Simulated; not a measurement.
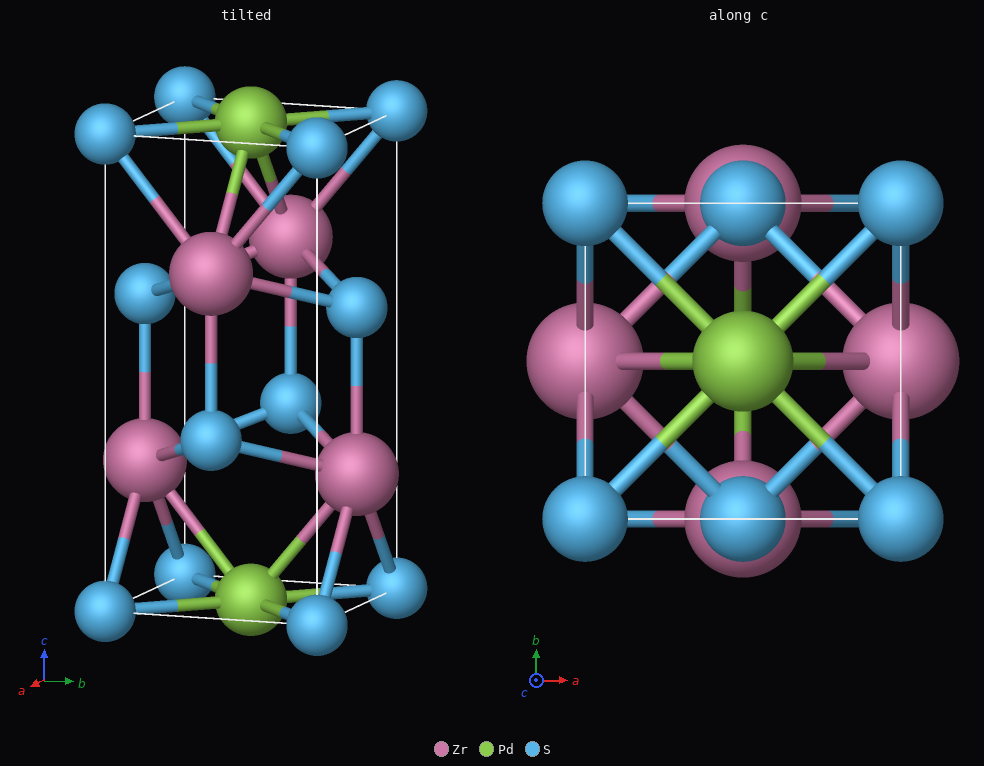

The figure gives a ball-and-stick picture of the atoms, viewed slightly off an axis and along the c axis. Thin lines show the conventional unit cell, with boundary atoms drawn in all their periodic places. Cell: a = 3.64 Å, b = 3.64 Å, c = 7.79 Å, α = 90.00°, β = 90.00°, γ = 90.00°.

Origin of the cell: a structure type filled with these elements by a generator (whether the compound takes this form wasn't checked). Earlier steps of the study, as a rule a relaxation of our own, may have changed the cell and positions, so they can lie some per cent off the listed ones. It was run through an electronic-structure code as a DFT input.

### What can be read from this drawing?

The stoichiometry is Zr2PdS3. Space group: P-4m2 (No. 115). Lattice: primitive tetragonal. Cell content 2 Zr, 1 Pd, 3 S; Z = 1. Each Zr has seven S and two Pd (about 2.7 to 2.8 Å to S, 2.8 Å to Pd). About every Pd there are four Zr and four S (about 2.8 Å to Zr, 2.6 Å to S). S takes two kinds of site: 1a with four Zr and four Pd (about 2.8 Å to Zr, 2.6 Å to Pd); 2g with five Zr at about 2.7 Å. Not all metal-metal contacts are counted. The bonds build a three-dimensional framework.

Results below were computed with an electronic-structure code, DFT PBE, scalar-relativistic, plane waves, PAW; the settings were plane waves up to 420 eV, a 10×10×6 sampling of the Brillouin zone, Gaussian smearing of 0.1 eV, no spin polarisation.

### How large a gap does the method give, if there is one?

A metal: bands cross the Fermi level.

### How are the electrons shared out in a Bader analysis?

Zr +1.80 e; Pd -0.37 e; S -1.19 to -0.84 e.

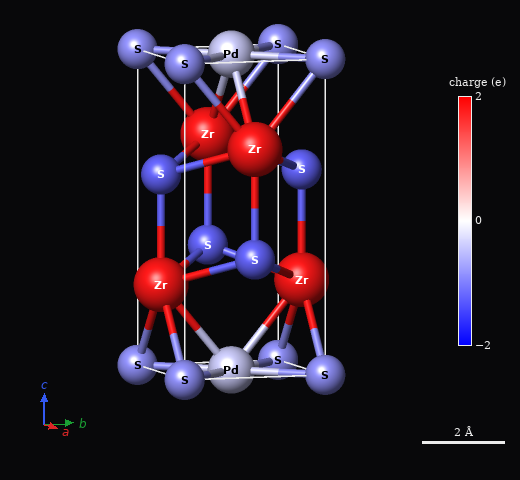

The atoms coloured by those charges. The run's cell of 6 atoms is drawn.

### Does this geometry sit at a stationary point of the energy?

Yes. All forces vanish to within 0.01 eV/Å. The pressure is 0.0 GPa, close to zero.

Time and hardware: the PBE single point behind this (6 atoms in its input) took 3 min on one thread of Arm Neoverse V1, with a peak memory of 0.67 GiB. Launch command: `dft run input.yaml --threads 1 --pin off --max-ram 2560MiB --backend cpu --events-out ev --progress --plain --runs-dir out`. The host was shared with other jobs. The program was a development build.
